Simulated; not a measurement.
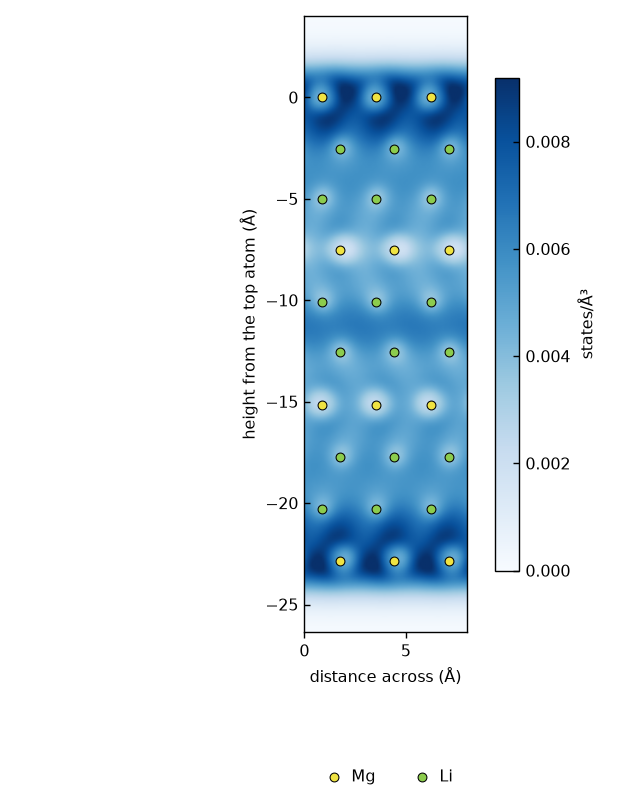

Density of all states between 0.00 and +0.25 eV (zero: the Fermi level) of Li2Mg(001) (P6_3/mmc bulk, the cell from a database of computed structures, not from a measurement, 10 atomic planes (those closer than 0.6 Å count as one), 23 Å, Mg-terminated, slab composition Mg2Li3): side view, averaged along the second cell vector.

The picture shows the smooth PAW orbitals' density alone; the shares below count all of it.

Theory: DFT PBEsol, scalar-relativistic, plane waves, PAW. Cutoff 420 eV, 21 × 21 k-points, Gaussian smearing 0.1 eV, dipole correction. The slab is a cut without reconstruction beyond its cell, at the source's lattice constants, with its lower half held fixed and the rest relaxed. No spin polarisation. The run couldn't confirm all of its levels under its output density. The run warns that the functional's potential is rough in the thin density of the vacuum, where the tip is; weak contrasts and barriers may feel it.

Question: Where in the slab do these states sit?

Answer: The window holds 1.3 states per cell. Shares by plane (space cut midway between planes), top to bottom: Mg 15 %, Li 11 %, Li 9 %, Mg 7 %, Li 9 %, Li 9 %, Mg 8 %, Li 9 %, Li 11 %, Mg 15 %; the outer planes' shares include the vacuum, and density in a gap between layers is shared out between the planes on either side. The outer planes of both faces hold more than their share.

Cost: of two timed runs behind this (inputs of 10 atoms), the shorter took 87 s of wall time and the longer 92 s, on one thread of Arm Neoverse V1. Among them: PBEsol relaxation, 87 s. Launch command: `dft run input.yaml --threads 1 --pin off --max-ram 2211MiB --backend cpu --events-out ev --progress --plain --runs-dir out`. The hosts were shared, so the times are rough. The program was a development build.
